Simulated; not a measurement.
# WSe2: the cost of one run

Program: an electronic-structure code. Level of theory: DFT PBE+D3(BJ), scalar-relativistic, plane waves, PAW. These are calculated values, not measurements.

6 further runs of the same task are left out: 6 set aside as unsound or not needed. Runs told in other sessions of the task aren't counted.

### 1 Starting point

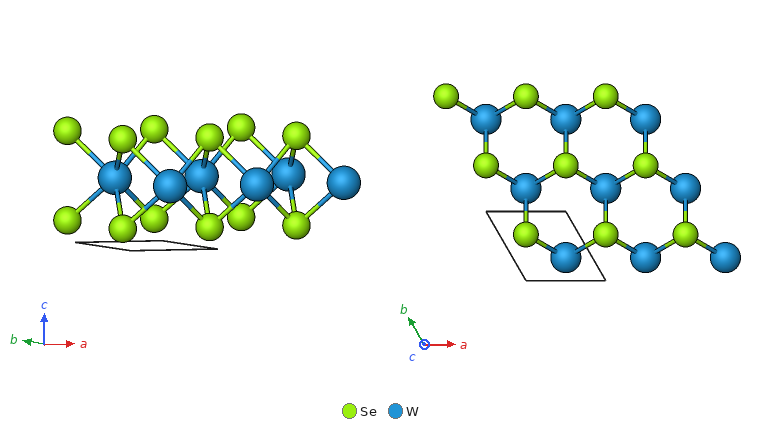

The starting structure, seen from the side (left, normal up) and from above (right) (selenium green, tungsten blue; 3×3 surface cells (two deep in side views), with atoms on the cell's edges repeated; the outline under the slab is one cell, and the vacuum is left out).

As a file:

```cif
data_structure
_symmetry_space_group_name_H-M 'P 1'
_symmetry_Int_Tables_number 1
_cell_length_a 3.2855
_cell_length_b 3.2855
_cell_length_c 32.7375
_cell_angle_alpha 90.000
_cell_angle_beta 90.000
_cell_angle_gamma 120.000
_cell_volume 306.04
loop_
_atom_site_label
_atom_site_type_symbol
_atom_site_fract_x
_atom_site_fract_y
_atom_site_fract_z
_atom_site_occupancy
Se1 Se 0.33333 0.66667 0.44854 1
W1 W 0.66667 0.33333 0.50000 1
Se2 Se 0.33333 0.66667 0.55146 1
```

The sheet was relaxed beforehand at this level: -21325.6604 eV a cell, gap on the mesh 1.65 eV, ionisation potential 5.06 eV, electron affinity 3.40 eV.

### 2 Level of theory: PBE+D3(BJ) with spin-orbit coupling

Along c the cell is not periodic, so the sheet has no images above or below.

Contents of input.yaml:

```yaml
crystal:
  lattice:
    - [3.285520908, 0.0, 0.0]
    - [-1.642760454, 2.845344571, 0.0]
    - [0.0, 0.0, 32.7374893303]
  atoms:
    - { symbol: Se, position: [0.3333333333, 0.6666666667, 0.4485393953] }
    - { symbol: W, position: [0.6666666667, 0.3333333333, 0.5] }
    - { symbol: Se, position: [0.3333333333, 0.6666666667, 0.5514606047] }
  periodic: [true, true, false]
basis:
  ecutwfc: 420
kpoints:
  mp_grid: { grid: [12, 12, 1] }
  band_path:
    path:
      - [0, 0, 0]
      - [0.5, 0, 0]
      - [0.3333333333333, 0.3333333333333, 0]
      - [0, 0, 0]
    npoints: 16
hamiltonian:
  xc: pbe
  dispersion: d3bj
scf:
  occupations: { method: gaussian, width: 0.02 }
output:
  forces: true
  stress: true
  eigenvalues: true
  populations: true
  write_density: true
  write_potential: true
  elf: true
  volumetric_format: npy
magnetization:
  noncollinear: true
  spin_orbit: true
```

Launch:

```console
> dft run input.yaml --threads 2 --pin off --max-ram 5120MiB --backend cpu --events-out ev --progress --plain --runs-dir out
```

Q: Estimate wall time and peak memory on 2 threads of AMD EPYC 7R43 (Zen 3), shared host.

About 3.1 min, with a peak of 1.5 GiB.
